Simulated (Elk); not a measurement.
# KBr: which peaks come from the k-mesh?

KBr (space group Fm3̄m, No. 225), a = 6.600 Å. Two runs with PBE in Elk differ in the mesh of k-points alone. The plot shows ε₂, with Lorentzian lines of 0.30 eV full width.

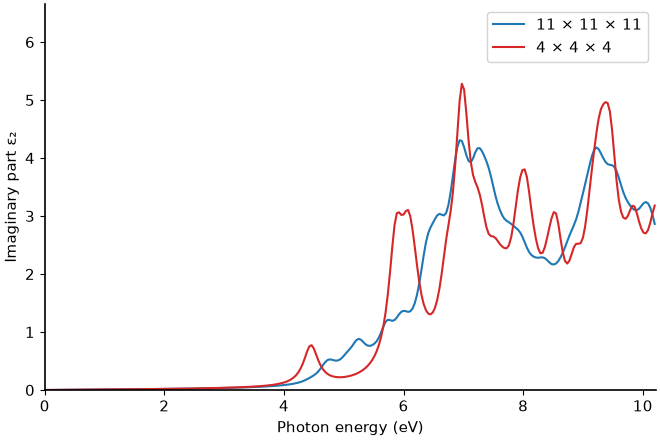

The two curves differ by up to 34 % of the tallest peak. The coarse mesh has peaks at 4.5 and 6.1 eV where the fine one gives less than two thirds of the height. With few points each transition shows as a line of its own, so such peaks belong largely to the sampling, not to the crystal. The dielectric constant ε∞ is less sensitive: 2.78 on the coarse mesh and 2.77 on the fine one.

Unless a measurement is named, the values are calculated.

Measured cost of this study's runs, whether or not they are used above (Elk, PBE, LAPW, KBr, 2 atoms), all on 4 threads of Arm Neoverse V2, shared host:

| run | k-mesh | wall time |
| --- | --- | --- |
| SCF | 4×4×4 | 4 s |
| independent-particle spectrum | 4×4×4 | 0.27 s |
| SCF | 11×11×11 | 7.6 s |
| independent-particle spectrum | 11×11×11 | 1.5 s |

Each time is that of one step. Some steps read the files of earlier runs, which need not all be listed here.
